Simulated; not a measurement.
GeNaH3S: single-point calculation

- system: GeNaH3S
- method: RKS r2SCAN-D4/def2-TZVPP

The geometry comes from this level: PBE0-D4/def2-TZVP.

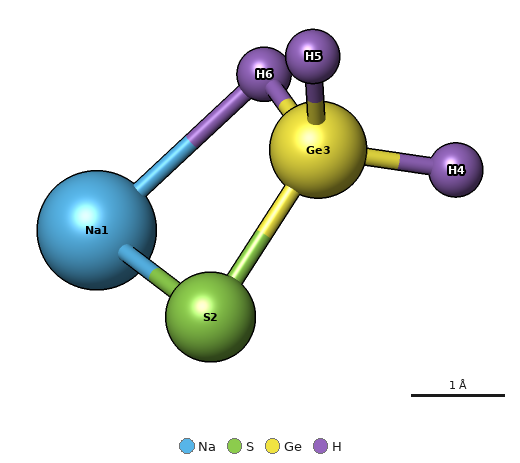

Figure 1. The structure (ball-and-stick view, seen at a tilt; atoms are numbered from 1 in the order of the input). Sticks mark near contacts.

**Input file**
```yaml
crystal:
  periodic: [false, false, false]
  atoms:
    - {symbol: Na, position_ang: [0.174209, -1.508807, 1.967740]}
    - {symbol: S, position_ang: [1.166664, -1.420841, -0.333801]}
    - {symbol: Ge, position_ang: [-0.055424, 0.363376, -0.444508]}
    - {symbol: H, position_ang: [-1.184626, 0.325985, -1.499096]}
    - {symbol: H, position_ang: [0.722663, 1.686668, -0.623812]}
    - {symbol: H, position_ang: [-0.823486, 0.553621, 0.933477]}
basis:
  gaussian: {orbitals: def2-TZVPP}
hamiltonian: {xc: r2scan, dispersion: d4}
```

Run on 2 threads of Arm Neoverse V1, 23 GiB of memory available, shared host.

Launch command:
```bash
dft run in.yaml --threads 2 --pin off --events-out ev --progress --plain --max-ram 4352MiB
```

**Output**
```
Functional definition: r2SCAN
  name "r2SCAN"
  cite "Furness, Kaplan, Ning, Perdew & Sun, J. Phys. Chem. Lett. 11, 8208 (2020) doi:10.1021/acs.jpclett.0c02405"
  cite "Furness, Kaplan, Ning, Perdew & Sun, J. Phys. Chem. Lett. 11, 9248 (2020) doi:10.1021/acs.jpclett.0c03077"
  parent r2scan
  parameter k0 = 0.174
  parameter k1 = 0.065
  parameter a1 = 4.9479
  exchange = r2scan_x(k0 = k0, k1 = k1, a1 = a1)
  correlation = r2scan_c
1096 factors; their error is unknown
mean field evaluation 1: about -71816.5518 eV, gradient 3.1e1 eV
mean field evaluation 2: about -71811.5572 eV, gradient 5.1e1 eV
mean field evaluation 4: about -71818.8694 eV, gradient 3.0e0 eV
mean field evaluation 8: about -71818.8720 eV, gradient 1.2e-1 eV
mean field -71818.87198176 eV, -2639.2948647498 hartree, gradient 7.3e-5 eV, S^2 0.000000; 0 other end points of the search recorded, 0 dependent functions left out
reference -71818.87200783 eV, -2639.2948657079 hartree; 31, 31 occupied and 133, 133 virtual orbitals, 1096 factors
Total energy: -71818.89989499 eV, -2639.2958905423 hartree
```

**Summary**

- outcome: converged
- total energy: −71818.8999 eV
- mean-field energy: −71818.8720 eV
- dispersion energy: −0.0279 eV
- SCF solution under orbital rotations: stable
- wall time: 5.5 s (CPU time 9.6 s)
- peak memory: 0.37 GiB
